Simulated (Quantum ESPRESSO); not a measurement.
# Which axis? Three views of BaPtSi₃

BaPtSi₃ (space group I4mm, No. 107), with a = 4.442 Å and c = 10.084 Å. Cell and atoms were relaxed with PBE in Quantum ESPRESSO.

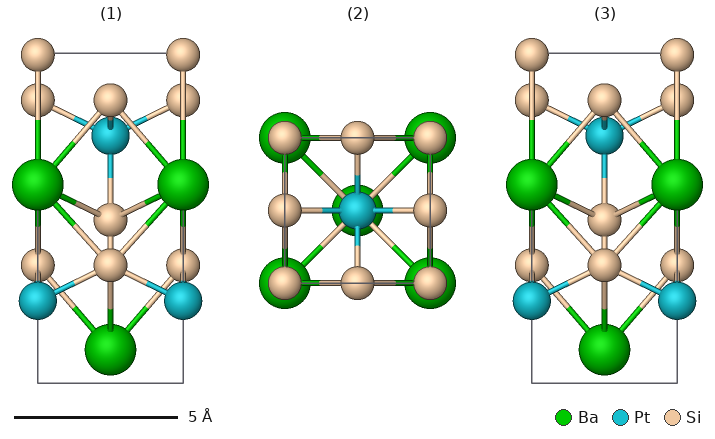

## Questions

1. Which panel looks down c?

## Answers

1. Panel (2). Down c the outline of a tetragonal cell is a square, 4.44 Å on a side. The other two show rectangles of 4.44 by 10.08 Å.

Atoms that lie behind one another merge in such a view: the 23 balls drawn show at 15 places down a, 15 places down b and 9 places down c.

Whether BaPtSi₃ takes this structure at room conditions isn't tested here.

Measured cost: 5.8 min on 4 MPI ranks of Arm Neoverse V1, shared host (Quantum ESPRESSO's pw.x, cell relaxation, PBE, BaSi3Pt, 5 atoms, k-mesh 8×8×8, cutoff 612.3 eV).

[This study's Quantum ESPRESSO runs used version 7.5.]
